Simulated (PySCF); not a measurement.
# C2H4 (ethylene): BLYP/def2-TZVP

Aim: the vertical singlet–triplet gap of C2H4 (ethylene) at BLYP/def2-TZVP, from 2 runs. Input form: a Python script.

The calculation is run with PySCF 2.14.0.

1 further run of the same task is left out (set aside as unsound or not needed).

**Experimental background.**

Ethylene is a planar molecule of D₂h symmetry, its two CH₂ groups joined by a σ and a π bond, and the spin–spin couplings map this framework. They were measured by ¹³C NMR on gaseous, doubly enriched ¹³C₂H₄ at room temperature and extrapolated to zero density. The one-bond couplings are ¹J(C,C) = 67.92 ± 0.02 Hz and ¹J(C,H) = 156.03 ± 0.02 Hz, and ²J(C,H) is −2.55 Hz [1]. Between protons the coupling is 2.53 Hz within a CH₂ group, 11.81 Hz cis and 19.18 Hz trans across the double bond, each ± 0.02 Hz [1]. The absolute shieldings of the isolated molecule, referenced to external liquid TMS, are 64.367 ± 0.003 ppm for ¹³C and 25.462 ± 0.002 ppm for ¹H [1].

The molecular symmetry divides the vibrations into infrared-active and infrared-inactive sets. Gas-phase fundamentals quoted from earlier work include the active modes ν₇ (CH₂ wag) at 949.3, ν₁₂ (CH₂ scissoring) at 1443.5, ν₁₁ (CH stretch) at 2988.7 and ν₉ (CH stretch) at 3105.5 cm⁻¹, and the inactive ν₈ at 943 and ν₃ (scissoring) at 1342 cm⁻¹ [4]. Anharmonicity is decisive for the CH stretches, whose harmonic wavenumbers lie higher by roughly 150 cm⁻¹.

Condensed surroundings move these bands unevenly. For ethylene held in a type I clathrate hydrate at 6 K, tentative assignments put ν₇ at 949.54, a component of ν₁₂ at 1434.79, ν₁₁ at 2974.33 and ν₉ at 3090.16 cm⁻¹ [4]. The wag is thus almost unmoved, while the CH stretches fall by 14–15 cm⁻¹. Bands tentatively given to ν₈ (937.25), ν₄ (1023.79), ν₆ (1222.66) and ν₃ (1338.13 cm⁻¹) also appear there [4], presumably because the water cage lowers the symmetry. Ethylene formed by adding hydrogen atoms to C₂H₂ ice at 10 K shows ν₇ at 956 and ν₁₂ at 1437 cm⁻¹ in reflection–absorption spectra [3]; the wag is here about 7 cm⁻¹ above its gas value.

Ethylene gas flowing in argon over activated carbon gave bands at 950, 1420, 2970 and 3129 cm⁻¹ [5]. The first agrees with ν₇. The others lie 19–24 cm⁻¹ from the nearest infrared-active gas-phase fundamentals listed here, possibly because they mark maxima of rotational envelopes, and are doubtful as band origins.

The π electrons give rise to the first strong absorption in the vacuum ultraviolet. At 1 mbar, ethylene gas shows a doublet with peaks at 172.8 and 174.1 nm [6], or 7.1–7.2 eV. The peaks stand on a continuum, and added argon shifts them to the red [6]. They fall where the π→3s Rydberg transition is known to begin, overlapping the broad π→π* band, so neither is a vertical π→π* energy.

Although it has no dipole moment, the neutral molecule binds a positron: resonant annihilation in low-pressure gas gives a binding energy of 20 ± 10 meV, the wide error bar reflecting additional uncertainties in the measurement [2].

Sources

[1] "Gas-Phase Studies of NMR Shielding and Indirect Spin–Spin Coupling in 13C-Enriched Ethane and Ethylene" (2024, doi:10.3390/molecules29184460)
[2] "Effect of chlorination on positron binding to hydrocarbons: experiment and theory" (2021, arXiv:2104.05338)
[3] "Formation of complex molecules in translucent clouds: Acetaldehyde, vinyl alcohol, ketene, and ethanol via nonenergetic processing of C2H2 ice" (2020, arXiv:2002.06971)
[4] "Infrared spectroscopy of clathrate hydrates for planetary science: the ethylene case" (2021, arXiv:2104.07107)
[5] "Ethylene Elimination Using Activated Carbons Obtained from Baru (Dipteryx alata vog.) Waste and Impregnated with Copper Oxide" (2024, doi:10.3390/molecules29122717)
[6] "Absorption spectroscopy of xenon and ethylene-noble gas mixtures at high pressure: Towards Bose-Einstein condensation of vacuum ultraviolet photons" (2016, arXiv:1608.00502)

The runs below aren't set against these values.

### Step 1. The structure to begin with

The species is C2H4 (6 atoms), meant as a singlet with charge 0. SMILES: `C=C`. The coordinates come from a PBE0-D4/def2-TZVP relaxation.

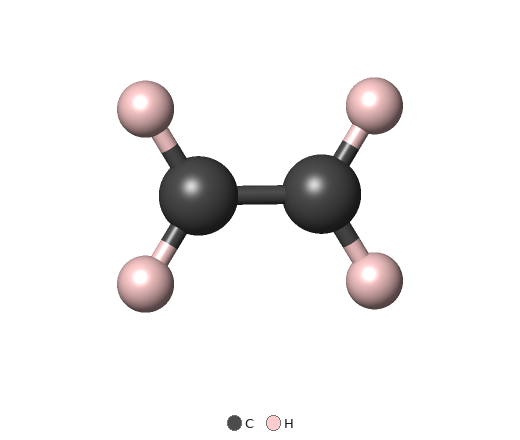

The structure, seen from a chosen angle (carbon dark grey, hydrogen pink).

### Step 2. A single-point energy at BLYP/def2-TZVP

calc.py

```python
from pyscf import gto, dft

mol = gto.Mole()
mol.atom = [
    ('C', (-0.087440, -0.639940, -0.142820)),
    ('C', (0.087490, 0.639940, 0.142810)),
    ('H', (0.031980, -1.412740, 0.608940)),
    ('H', (-0.357440, -0.969100, -1.140500)),
    ('H', (-0.032090, 1.412740, -0.608910)),
    ('H', (0.357510, 0.969090, 1.140480)),
]
mol.basis = 'def2-tzvp'
mol.max_memory = 1860
mol.verbose = 3
mol.spin = 0
mol.build()

calc0 = dft.RKS(mol, xc='blyp')
calc0.grids.level = 5
calc0.conv_tol = 1e-10
calc0.kernel()
if not calc0.converged:
    calc0 = calc0.newton().run(calc0.mo_coeff, calc0.mo_occ)

e_final = calc0.e_tot
print('E = %.10f Eh' % e_final)
```

Started as:

```bash
$ OMP_NUM_THREADS=1 python calc.py
```

The program printed:

```text
converged SCF energy = -78.5755273722224
E = -78.5755273722 Eh
```

Run time: 7.2 s. Hardware: 1 thread of Arm Neoverse V2, shared host; peak memory 0.41 GiB.

### Step 3. The triplet at the same level

run.py

```python
from pyscf import gto, dft

mol = gto.M(
    atom='''
C   -0.087440  -0.639940  -0.142820
C    0.087490   0.639940   0.142810
H    0.031980  -1.412740   0.608940
H   -0.357440  -0.969100  -1.140500
H   -0.032090   1.412740  -0.608910
H    0.357510   0.969090   1.140480
''',
    max_memory=1860,
    basis='def2-tzvp',
    spin=2,
    verbose=4,
)

mf = dft.UKS(mol, xc='blyp')
mf.conv_tol = 1e-10
mf.grids.level = 5
mf.kernel()
if not mf.converged:
    mf = mf.newton().run(mf.mo_coeff, mf.mo_occ)

e_tot = mf.e_tot
print(f'total energy: {e_tot:.8f} hartree')
```

Started as:

```bash
$ OMP_NUM_THREADS=1 python run.py
```

The program printed:

```text
PySCF version 2.14.0

[INPUT] num. atoms = 6
[INPUT] num. electrons = 16
[INPUT] charge = 0
[INPUT] spin (= nelec alpha-beta = 2S) = 2
[INPUT] symmetry False subgroup None
[INPUT] Mole.unit = angstrom
[INPUT] Symbol           X                Y                Z      unit          X                Y                Z       unit  Magmom
[INPUT]  1 C     -0.087440000000  -0.639940000000  -0.142820000000 AA   -0.165237652332  -1.209311336154  -0.269890685110 Bohr   0.0
[INPUT]  2 C      0.087490000000   0.639940000000   0.142810000000 AA    0.165332138638   1.209311336154   0.269871787849 Bohr   0.0
[INPUT]  3 H      0.031980000000  -1.412740000000   0.608940000000 AA    0.060433441464  -2.669691685218   1.150729826293 Bohr   0.0
[INPUT]  4 H     -0.357440000000  -0.969100000000  -1.140500000000 AA   -0.675463705965  -1.831333587316  -2.155232645066 Bohr   0.0
[INPUT]  5 H     -0.032090000000   1.412740000000  -0.608910000000 AA   -0.060641311337   2.669691685218  -1.150673134509 Bohr   0.0
[INPUT]  6 H      0.357510000000   0.969090000000   1.140480000000 AA    0.675595986793   1.831314690055   2.155194850544 Bohr   0.0

nuclear repulsion = 33.4864174548247
number of shells = 38
number of NR pGTOs = 124
number of NR cGTOs = 86
basis = def2-tzvp
ecp = {}

******** <class 'pyscf.dft.uks.UKS'> ********
method = UKS
initial guess = minao
damping factor = 0
level_shift factor = 0
DIIS = <class 'pyscf.scf.diis.CDIIS'>
diis_start_cycle = 1
diis_space = 8
diis_damp = 0
SCF conv_tol = 1e-10
SCF conv_tol_grad = None
SCF max_cycles = 50
direct_scf = True
direct_scf_tol = 1e-13
number electrons alpha = 9  beta = 7
XC library pyscf.dft.libxc version 7.0.0
    S. Lehtola, C. Steigemann, M. J.T. Oliveira, and M. A.L. Marques.,  SoftwareX 7, 1–5 (2018)
XC functionals = blyp
    A. D. Becke.,  Phys. Rev. A 38, 3098 (1988)
    C. Lee, W. Yang, and R. G. Parr.,  Phys. Rev. B 37, 785 (1988)
    B. Miehlich, A. Savin, H. Stoll, and H. Preuss.,  Chem. Phys. Lett. 157, 200 (1989)
radial grids:
    Treutler-Ahlrichs [JCP 102, 346 (1995); DOI:10.1063/1.469408] (M4) radial grids

becke partition: Becke, JCP 88, 2547 (1988); DOI:10.1063/1.454033
pruning grids: <function nwchem_prune>
grids dens level: 5
symmetrized grids: False
atomic radii adjust function: <function treutler_atomic_radii_adjust>
small_rho_cutoff = 0
Set gradient conv threshold to 1e-05
tot grids = 180120
init E= -78.5255299545518
[... the frontier-level lines of each cycle are left out ...]


cycle= 1 E= -78.3662887161402  delta_E= 0.159  |g|= 0.263  |ddm|= 1.35


cycle= 2 E= -78.3279487761494  delta_E= 0.0383  |g|= 0.367  |ddm|= 0.694


cycle= 3 E= -78.4035178799364  delta_E= -0.0756  |g|= 0.0268  |ddm|= 0.521


cycle= 4 E= -78.4038922507288  delta_E= -0.000374  |g|= 0.00568  |ddm|= 0.0295


cycle= 5 E= -78.403910531697  delta_E= -1.83e-05  |g|= 0.000691  |ddm|= 0.0056


cycle= 6 E= -78.4039109646946  delta_E= -4.33e-07  |g|= 0.000132  |ddm|= 0.00106


cycle= 7 E= -78.4039109826638  delta_E= -1.8e-08  |g|= 1.64e-05  |ddm|= 0.000205


cycle= 8 E= -78.4039109828904  delta_E= -2.27e-10  |g|= 2.83e-06  |ddm|= 2.62e-05


cycle= 9 E= -78.4039109828948  delta_E= -4.43e-12  |g|= 1.5e-06  |ddm|= 4.21e-06


Extra cycle  E= -78.4039109828944  delta_E= 4.41e-13  |g|= 1.84e-06  |ddm|= 2.24e-06
converged SCF energy = -78.4039109828944  <S^2> = 2.0053488  2S+1 = 3.0035638
total energy: -78.40391098 hartree
```

Run time: 13 s. Hardware: 1 thread of Arm Neoverse V2, shared host; peak memory 0.42 GiB.

### Step 4. Outcome

Level: BLYP/def2-TZVP.

| quantity | value |
| --- | --- |
| singlet: total energy | -78.57553 Eh |
| singlet: dipole moment | 0.00 D |
| singlet: HOMO energy | -6.59 eV |
| singlet: LUMO energy | -0.82 eV |
| singlet: HOMO–LUMO gap | 5.78 eV |
| triplet: total energy | -78.40391 Eh |
| triplet: dipole moment | 0.00 D |
| triplet: HOMO energy (highest over α and β) | -2.08 eV |
| triplet: ⟨S²⟩ | 2.005 |
| vertical energy of the triplet above the singlet | 4.670 eV |

In words: At this shape the triplet lies 4.67 eV (451 kJ/mol) above the singlet. Mulliken charges (singlet) run from -0.20 on C1 to +0.10 on H3.
